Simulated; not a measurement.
# MoRuP: phonon widths from electron–phonon coupling

MoRuP (space group Pnma, No. 62); a = 5.973 Å, b = 3.851 Å and c = 6.916 Å. Computed with PBEsol: phonons by linear response on 2 × 4 × 2 wavevectors and couplings interpolated to an 8 × 16 × 8 mesh, at the computed lattice constants. The area of each dot shows the half width of that phonon.

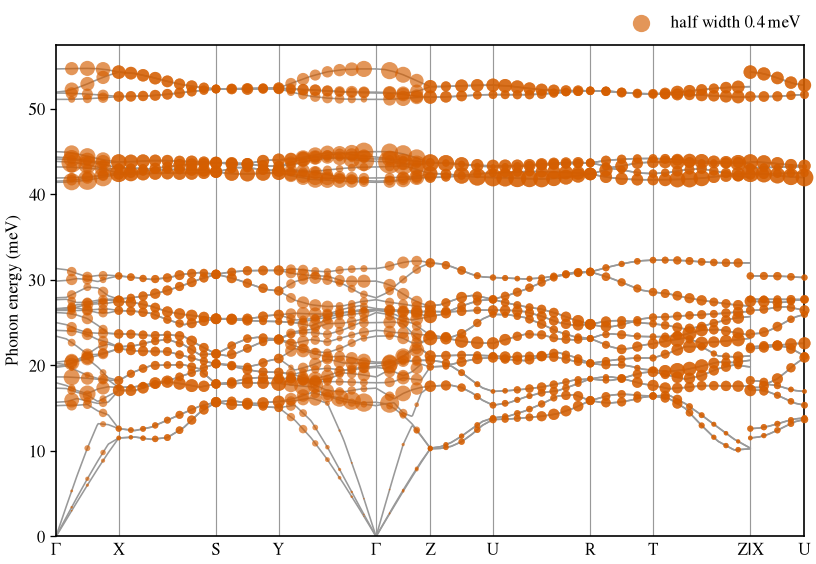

Phonons decay into electron–hole pairs, which gives them a width. The largest half width on these lines is 0.70 meV, for a phonon of 43.8 meV between Γ and Z, about 25 % of the way from Γ. Dots stand at the 55 wavevectors for which widths are at hand; bare stretches of the lines say nothing on damping. Summed over the whole zone the coupling constant is λ = 0.53.

Run time: 8.6 min on 1 × NVIDIA GB200 (shared by up to 2 runs) with 16 threads of Arm Neoverse V2, shared host (DFPT phonons and electron-phonon coupling, PBEsol, MoPRu, 12 atoms, k-mesh 6×8×6, cutoff 420 eV, q-mesh 2×4×2, dense mesh 8×16×8).
